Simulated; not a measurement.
**ClH₄OSi₂ radical: trial inputs and their diagnosis**

Aim: try 3 inputs for ClH₄OSi₂ radical as typed, read how each ends, and find what has to change.

Computed with an electronic-structure code, Gaussian basis. Level: the settings change from run to run.

## 1. The relaxed structure

An earlier PBE0-D4 in a triple-zeta def2 set relaxation fixed the geometry.

SMILES `[SiH3]O[SiH]Cl`, 8 atoms, charge 0, spin multiplicity 2.

Atoms are counted from 1 here; the program's logs count them from 0.

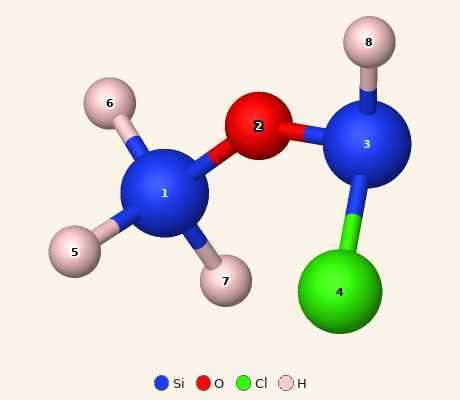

The structure; silicon blue, oxygen red, chlorine green, hydrogen pink; atoms are numbered from 1 in the order of the file.

## 2. Attempt 1

Input file in.yaml:

```yaml
crystal:
  periodic: [false, false, false]
  atoms:
    - {symbol: Si, position_ang: [-0.834765, 0.791686, 0.657810]}
    - {symbol: O, position_ang: [0.598831, 0.278318, 0.028208]}
    - {symbol: Si, position_ang: [1.289019, -0.613242, -1.141520]}
    - {symbol: Cl, position_ang: [0.162518, -2.305069, -1.493389]}
    - {symbol: H, position_ang: [-1.500847, -0.329980, 1.363308]}
    - {symbol: H, position_ang: [-0.533625, 1.886461, 1.609508]}
    - {symbol: H, position_ang: [-1.714046, 1.291442, -0.429171]}
    - {symbol: H, position_ang: [2.624915, -1.056716, -0.650454]}
basis:
  gaussian: {orbitals: cc-pVTZ-PP}
magnetization: {spin_polarized: true, initial_magnetization: 1}
hamiltonian: {xc: {name: LC-wPBE}}
```

Started as:

```sh
$ dft run in.yaml --threads 4 --pin off --events-out ev --progress --plain --max-ram 10444MiB
```

The program printed:

```text
Functional definition: LC-wPBE
  name "LC-wPBE"
  cite "Vydrov & Scuseria, J. Chem. Phys. 125, 234109 (2006) doi:10.1063/1.2409292"
  cite "Heyd & Scuseria, J. Chem. Phys. 120, 7274 (2004) doi:10.1063/1.1668634"
  cite "Ernzerhof & Perdew, J. Chem. Phys. 109, 3313 (1998) doi:10.1063/1.476928"
  cite "Perdew, Burke & Ernzerhof, Phys. Rev. Lett. 77, 3865 (1996) doi:10.1103/PhysRevLett.77.3865"
  parent pbe
  parameter omega = 0.4/bohr
  exchange = pbe_x_sr(omega) + exact_x_lr(omega)
  correlation = pbe_c
Error: <dir> the basis set cc-pVTZ-PP has no functions for Si
```

It took 0.05 s on 4 threads of INTEL XEON PLATINUM 8581C at 2.30GHz, shared host.

Diagnosis: The program refused the input. The basis set is misnamed or doesn't suit the job. To mend it, name an orbital basis set that the library holds for every element here.

## 3. Attempt 2

Input file in.yaml:

```yaml
crystal:
  periodic: [false, false, false]
  atoms:
    - {symbol: Si, position_ang: [-0.834765, 0.791686, 0.657810]}
    - {symbol: O, position_ang: [0.598831, 0.278318, 0.028208]}
    - {symbol: Si, position_ang: [1.289019, -0.613242, -1.141520]}
    - {symbol: Cl, position_ang: [0.162518, -2.305069, -1.493389]}
    - {symbol: H, position_ang: [-1.500847, -0.329980, 1.363308]}
    - {symbol: H, position_ang: [-0.533625, 1.886461, 1.609508]}
    - {symbol: H, position_ang: [-1.714046, 1.291442, -0.429171]}
    - {symbol: H, position_ang: [2.624915, -1.056716, -0.650454]}
basis:
  gaussian: {orbitals: 6-31G}
magnetization: {spin_polarized: true, initial_magnetization: 1}
hamiltonian: {xc: {name: HF}, dispersion: rvv10}
output: {forces: true}
```

The command is unchanged.

The program printed:

```text
Error: inconsistent input (hamiltonian.dispersion, hamiltonian.xc): `dispersion: rvv10` has no transferable b for PBE exchange — Sabatini et al. (2013) fitted b=6.3 to rPW86, and the PBE refits of Peng & Perdew (2017) are task-dependent (b=6.6 S22 / b=10.0 layered). Use `xc: {exchange: rpw86, correlation: pbe}` for the original rVV10 or `xc: r2scan` for the r²SCAN+rVV10 pairing
```

Run time: 0.05 s. Hardware: 4 threads of INTEL XEON PLATINUM 8581C at 2.30GHz, shared host.

**Diagnosis.** The program refused the input. The dispersion term doesn't go with the functional. Fix: leave the dispersion key out, or pick one that has parameters for this functional.

## 4. Attempt 3

Input file in.yaml:

```yaml
crystal:
  periodic: [false, false, false]
  atoms:
    - {symbol: Si, position_ang: [-0.834765, 0.791686, 0.657810]}
    - {symbol: O, position_ang: [0.598831, 0.278318, 0.028208]}
    - {symbol: Si, position_ang: [1.289019, -0.613242, -1.141520]}
    - {symbol: Cl, position_ang: [0.162518, -2.305069, -1.493389]}
    - {symbol: H, position_ang: [-1.500847, -0.329980, 1.363308]}
    - {symbol: H, position_ang: [-0.533625, 1.886461, 1.609508]}
    - {symbol: H, position_ang: [-1.714046, 1.291442, -0.429171]}
    - {symbol: H, position_ang: [2.624915, -1.056716, -0.650454]}
basis:
  gaussian: {orbitals: cc-pVTZ, final_grid: {core_spheres: 1, valence_spheres: 1, degree: 5}}
total_charge: 1
hamiltonian: {xc: {name: r2SCAN}}
output: {forces: true}
```

Same command.

The program printed:

```text
Functional definition: r2SCAN
  name "r2SCAN"
  cite "Furness, Kaplan, Ning, Perdew & Sun, J. Phys. Chem. Lett. 11, 8208 (2020) doi:10.1021/acs.jpclett.0c02405"
  cite "Furness, Kaplan, Ning, Perdew & Sun, J. Phys. Chem. Lett. 11, 9248 (2020) doi:10.1021/acs.jpclett.0c03077"
  parent r2scan
  parameter k0 = 0.174
  parameter k1 = 0.065
  parameter a1 = 4.9479
  exchange = r2scan_x(k0 = k0, k1 = k1, a1 = a1)
  correlation = r2scan_c
1230 factors; their error is unknown
mean field evaluation 1: about -30370.0067 eV, gradient 8.5e1 eV
mean field evaluation 2: about -30253.1609 eV, gradient 2.0e2 eV
mean field evaluation 4: about -30381.0259 eV, gradient 2.4e1 eV
mean field evaluation 8: about -30382.6388 eV, gradient 1.4e-1 eV
mean field evaluation 16: about -30366.2422 eV, gradient 2.0e-1 eV
mean field -30366.24238438 eV, -1115.9388246477 hartree, gradient 4.4e-5 eV, S^2 0.000000; 0 other end points of the search recorded, 0 dependent functions left out
the calculation of the forces begins
reference -30366.24244054 eV, -1115.9388267114 hartree; 28, 28 occupied and 160, 160 virtual orbitals, 1230 factors
Total energy: -30366.24244054 eV, -1115.9388267114 hartree
Atom 0 at    -0.834765     0.791686     0.657810 Å, force    -2.853176    -0.380752    -0.998461 eV/Å
Atom 1 at     0.598831     0.278318     0.028208 Å, force     7.274577    -4.717672   -15.819735 eV/Å
Atom 2 at     1.289019    -0.613242    -1.141520 Å, force   -14.420843    -3.042808    21.840988 eV/Å
Atom 3 at     0.162518    -2.305069    -1.493389 Å, force     7.716062     9.718912     1.357722 eV/Å
Atom 4 at    -1.500847    -0.329980     1.363308 Å, force     2.893589     1.069242    -2.684711 eV/Å
Atom 5 at    -0.533625     1.886461     1.609508 Å, force     0.695764    -3.868953    -1.933449 eV/Å
Atom 6 at    -1.714046     1.291442    -0.429171 Å, force     3.660066    -0.538807     2.345781 eV/Å
Atom 7 at     2.624915    -1.056716    -0.650454 Å, force    -4.966040     1.760837    -4.108135 eV/Å
Dipole moment:     0.554880     0.440964    -0.196046 e Å
```

Wall time 1.4 s (4 threads of INTEL XEON PLATINUM 8581C at 2.30GHz, shared host).

What is wrong: The run converged, but a converged run isn't a right one. The integration grid is far too coarse. It also asks for charge 1 and multiplicity 1, another species or state than the molecule above. Its energy carries the error of the grid. Fix: drop final_grid and take the default grid, and set charge and spin to those of the species named.

## 5. How the tries ended

```tsv
attempt	level	ended	cause	time
1	LC-wPBE/cc-pVTZ-PP	refused	the basis set is misnamed or doesn't suit the job	0.05 s
2	HF/6-31G	refused	the dispersion term doesn't go with the functional	0.05 s
3	r2SCAN/cc-pVTZ	converged	the integration grid is far too coarse	1.4 s
```

2 refused, 1 converged. A refusal costs next to no computing time. The dangerous case is the input that converges on a wrong geometry, charge, spin, basis or grid: often only a look at the input shows it.

Hardware for the timed run behind this: 4 threads of Intel Xeon Platinum 8581C. The machine was shared, and the program was a development build.
